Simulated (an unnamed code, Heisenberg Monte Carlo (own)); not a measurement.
## From J_ij to an ordering temperature, by hand: NiPS3

The couplings of NiPS3 come from one DFT run. What ordering temperature do they give in mean field, and can the program's values be reproduced by hand?

Program: the unnamed code. Level of theory: PBE with U = 6 eV on Ni d; plane-wave spin-polarised DFT, collinear, default PAW files, exchange couplings from one run's states. Results are calculated unless marked as measured.

**Measured values to reproduce.**

“Quasi-2D magnetic correlations in Ni2P2S6 probed by 31P NMR” (2020, arxiv:2004.05403) reports for Ni2P2S6, monoclinic layered, by SQUID-VSM magnetometry (chemical vapour transport crystal): ordering temperature (Neel temperature from peak in derivative of M/H) 156 ± 2 K.

In doubt: warnings of the run leave room for a lower electronic state (unnamed code), so energies may not be the lowest and differences between runs may mislead.

## (1) The starting structure

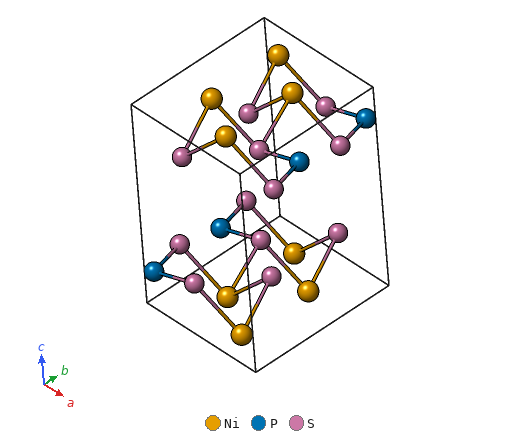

Start, viewed slightly off an axis; nickel orange, phosphorus blue, sulfur pink. Some periodic images of atoms are drawn too.

## (2) What the run gave

The input, input.yaml:

```yaml
crystal:
  lattice:
    - [2.909775, -5.042021, 0.0]
    - [5.81955, 10.084042, 0.0]
    - [-1.926332, 0.0, 6.62143]
  atoms:
    - { symbol: Ni, position: [0.333132, 0.333434, 0.0], spin: 1.5 }
    - { symbol: Ni, position: [0.333132, 0.833434, 0.0], spin: -1.5 }
    - { symbol: Ni, position: [0.666868, 0.166566, 0.0], spin: 1.5 }
    - { symbol: Ni, position: [0.666868, 0.666566, 0.0], spin: -1.5 }
    - { symbol: P, position: [0.055214, 0.027607, 0.164881] }
    - { symbol: P, position: [0.055214, 0.527607, 0.164881] }
    - { symbol: P, position: [0.944786, 0.472393, 0.835119] }
    - { symbol: P, position: [0.944786, 0.972393, 0.835119] }
    - { symbol: S, position: [0.076291, 0.211024, 0.229231] }
    - { symbol: S, position: [0.076291, 0.711024, 0.229231] }
    - { symbol: S, position: [0.577952, 0.4618545, 0.770769] }
    - { symbol: S, position: [0.577952, 0.9618545, 0.770769] }
    - { symbol: S, position: [0.269521, 0.1347605, 0.770654] }
    - { symbol: S, position: [0.269521, 0.6347605, 0.770654] }
    - { symbol: S, position: [0.730479, 0.3652395, 0.229346] }
    - { symbol: S, position: [0.730479, 0.8652395, 0.229346] }
    - { symbol: S, position: [0.422048, 0.0381455, 0.229231] }
    - { symbol: S, position: [0.422048, 0.5381455, 0.229231] }
    - { symbol: S, position: [0.923709, 0.288976, 0.770769] }
    - { symbol: S, position: [0.923709, 0.788976, 0.770769] }
magnetization:
  spin_polarized: true
kpoints:
  mp_grid: { grid: [6, 3, 4] }
  band_path:
    path:
      - [0.0, 0.0, 0.0]
      - [0.5, -0.5, 0.0]
      - [0.0, 0.5, 0.0]
      - [0.0, 0.0, 0.0]
      - [0.0, 0.0, 0.5]
      - [-0.5, 0.0, 0.5]
      - [0.0, 0.0, 0.0]
    npoints: 11
hamiltonian:
  xc: pbe
  hubbard:
    sites: [{ species: Ni, l: d, u_eff: 6.0, starting_ns: occupation_matrices }]
scf:
  occupations: { method: fermi_dirac, width: 0.02 }
  lower_state_search: "off"
output:
  write_bands: true
  eigenstates:
    nscf_kmesh: { grid: [6, 3, 4] }
    top_band: c123
    exchange_couplings: { magnetic: [{ species: Ni }] }
checkpoint:
  read: ground.run
```

On the command line:

```
dft run input.yaml --threads 4 --pin off --max-ram 15360MiB --backend cpu --events-out ev --progress --plain --runs-dir out
```

Numbers of over 12 decimals in the logs are rounded to 6 here.

What it wrote:

```text
[...]
k-point 0 ↑: bands = [... 78 lower, 5.7622, 5.7794, 5.8235, 5.8716, 8.1656, 8.1863, 8.3431, 8.4026, ... 19 higher]
  k-point 1 ↑: bands = [... 78 lower, 5.7281, 5.7876, 5.8633, 5.9080, 8.1394, 8.1911, 8.3866, 8.4224, ... 19 higher]
  k-point 2 ↑: bands = [... 78 lower, 5.7204, 5.8309, 5.8600, 5.8906, 8.1294, 8.2083, 8.4118, 8.4391, ... 19 higher]
  k-point 37 ↓: bands = [... 78 lower, 5.6527, 5.7550, 5.9203, 5.9736, 8.1641, 8.1782, 8.2590, 8.2916, ... 19 higher]
Occupation matrices written to <dir>
[key lines of the parts left out:]
SCF converged after 19 iterations
Magnetization: 0.0000 μB (82.0000 up, 82.0000 down)
Free energy (F): -37204.520605 eV
Fermi energy:    7.055730 eV
```

Run time: 33 min. Hardware: 4 threads of Arm Neoverse V1, shared host; peak memory 5.4 GiB; 2.2 h of CPU time.

This run about the antiferromagnetic state, at constrained moments, gave the couplings below. The convention is E = −Σ J_ij e_i·e_j over ordered pairs of unit vectors, so every pair counts twice and J > 0 favours parallel moments. The Ni atoms that carry the moments see the same couplings, so one of them stands for all; s is +1 for neighbours whose moment is parallel in this state and −1 for opposed ones.

```csv
distance (Å),neighbours z,s,J (meV)
3.36,2,+1,1.63
3.36,1,-1,1.15
5.82,4,-1,0.209
5.82,2,+1,0.257
6.72,2,-1,-5.79
6.72,1,-1,-5.89
```

Shells beyond 6.72 Å are left out: from this cut on the running sum stays, over the next shells, within 2.5 % of the sum out to 11.6 Å, so closeness to the program's value is partly built in; the exercise shows the formula.

## (3) Mean-field temperature

In mean field each spin sees h = 2 J₀ m along its own direction, with J₀ = Σ z s J (the 2 comes from counting each pair twice). For classical unit spins m = coth x − 1/x with x = h/k_BT, which is x/3 for small x, so order sets in at k_BT = 2 J₀/3.

| distance (Å) | z × s × J | term (meV) | running J₀ (meV) | 2 J₀/3k_B (K) |
| --- | --- | --- | --- | --- |
| 3.36 | 2 × (+1) × (1.63) | 3.26 | 3.26 | 25.2 |
| 3.36 | 1 × (-1) × (1.15) | -1.15 | 2.11 | 16.3 |
| 5.82 | 4 × (-1) × (0.209) | -0.836 | 1.27 | 9.86 |
| 5.82 | 2 × (+1) × (0.257) | 0.514 | 1.79 | 13.8 |
| 6.72 | 2 × (-1) × (-5.79) | 11.6 | 13.4 | 103 |
| 6.72 | 1 × (-1) × (-5.89) | 5.89 | 19.3 | 149 |

With k_B = 0.08617 meV/K: T = 2 × 19.26 / (3 × 0.08617) = 149 K. The program, summing all shells, gives 153 K.

## (4) A check against total energies

The energy of a collinear order is −Σ z s J a spin, with the signs s of that order. Summed by program over every pair out to 11.6 Å, against the free energies of self-consistent runs at a smearing of 0.02 eV (meV a magnetic atom, above «antiferro q=(0,1/2,0) +−+−»; q in fractions of the reciprocal vectors of the smallest cell):

| typed order | from the couplings | self-consistent | largest moment (μB) |
| --- | --- | --- | --- |
| antiferro +− | 6.12 | 5.16 | 1.50 |
| ferro ++ | 33.2 | 34.6 | 1.52 |
| antiferro q=(0,1/2,0) +−−+ | 38.8 | 39.8 | 1.52 |

## (5) Results

```
J₀ from the table                     : 19.3 meV
mean-field temperature by hand        : 149 K
mean-field temperature of the program : 153 K
```

In words: The table gives J₀ = 19.3 meV and a mean-field temperature of 149 K, 2.4 % from the program's value. Summed by distance, the neighbours at 6.72 Å support the order most, with 17.5 meV. The negative terms, 2 of 6, work against the order and lower J₀ by 1.99 meV together. The couplings miss the energies of the other orders by up to 19 %; leaving out the last 1 Å of pairs moves the sums by up to 0.0143 meV. Monte Carlo (own code) at these settings puts a heat-capacity peak at 84.3 K, with an order of 0.32 along this pattern at the lowest temperature, so the peak need not be this order's. Couplings as large as those listed do not join the spins in all three directions, so the real order hangs on weaker ones, and an isotropic model of layers or chains alone would not order above 0 K. Fluctuations lower the estimate: 77.6 K by Tyablikov, against 153 K in mean field. Possible causes of the miss against experiment: the U used is a customary value; the cell is not a measured one; classical spins order lower than quantum ones.

Caveats: The temperatures are classical; the common factor (S+1)/S = 2 would raise each of them, so which level comes nearest to experiment can rest on a cancellation. This exercise is set only for crystals whose listed pairs give the program's mean-field value within 4 %, so that agreement is no test of the method. Temperatures are for classical spins of fixed length. The cell is a computed entry of a database, at its computed volume; whether it is the phase that this substance takes at low temperature was not checked, so the results belong to this structure alone. The program's own search for lower states was off in the run that this rests on.

Comparison with the measured values:

| quantity | measured | mean field, by hand | Tyablikov |
| --- | --- | --- | --- |
| ordering temperature (K) | 156 | 149 (-4.5 %) | 78 (-50.3 %) |

Measured values from arxiv:2004.05403 (2020).

Verdict: For the ordering temperature, of the levels listed nearest comes mean field, by hand (-4.5 %, good agreement) and farthest Tyablikov (-50.3 %, a clear miss). No cell relaxation is part of this session.

[Logs and program files are shortened in this print: banners, set-up blocks, solver, clock and traceback lines can be left out without a mark of their own.]

[Logs are printed without paths, hosts, clocks, repeated set-up lines and the standing remarks that a program may print on its own settings, such as how far it seeks lower states.]

[Hosts, paths, dates, database ids (printed as entryN), source tags and the programs' standing remarks are cut or masked in the printed files.]

[Where a cell is said to come from a database of computed structures, the database is the Materials Project.]
